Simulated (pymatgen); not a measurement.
# BaBiO₃: X-ray and neutron lines compared

BaBiO₃ (space group R32, No. 155), with a = 6.278 Å and c = 7.674 Å (computed by DFT). Both patterns were computed from this one structure by kinematic theory, for Cu Kα radiation (1.5418 Å) and neutrons of 1.909 Å (nuclear scattering alone). The axis d doesn’t depend on the wavelength, so lines of the same planes stand at the same place.

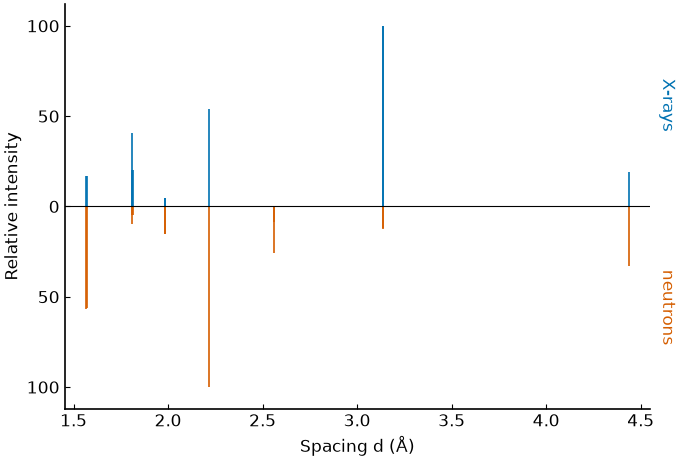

In the range that both cover, (110) (d = 3.139 Å) is the strongest line with X-rays and (202) (d = 2.218 Å) with neutrons. (202) goes from 54 % with X-rays to 100 % with neutrons. (012) goes from 100 % with X-rays to 12 % with neutrons. X-rays scatter from electrons, so Bi with 83 of them outweighs O with 8, and the atoms' scattering falls off towards small d. Neutrons scatter from nuclei, without such a fall-off, and with scattering lengths that have nothing to do with the number of electrons: 8.5 fm for Bi, 5.1 fm for Ba and 5.8 fm for O. The X-ray pattern was computed with B factors of 0.5 to 1.0 Å², the neutron pattern with the atoms at rest. Both patterns are scaled to their strongest line in the range shown; lines under about 0.5 % are missing. The run says nothing on whether this crystal structure is the stable one.

What the underlying runs cost (pymatgen, BaBiO3), all on 1 thread of Arm Neoverse V1, shared host:

| run | wall time |
| --- | --- |
| X-ray powder pattern | 1.5 s |
| neutron powder pattern | 1.5 s |
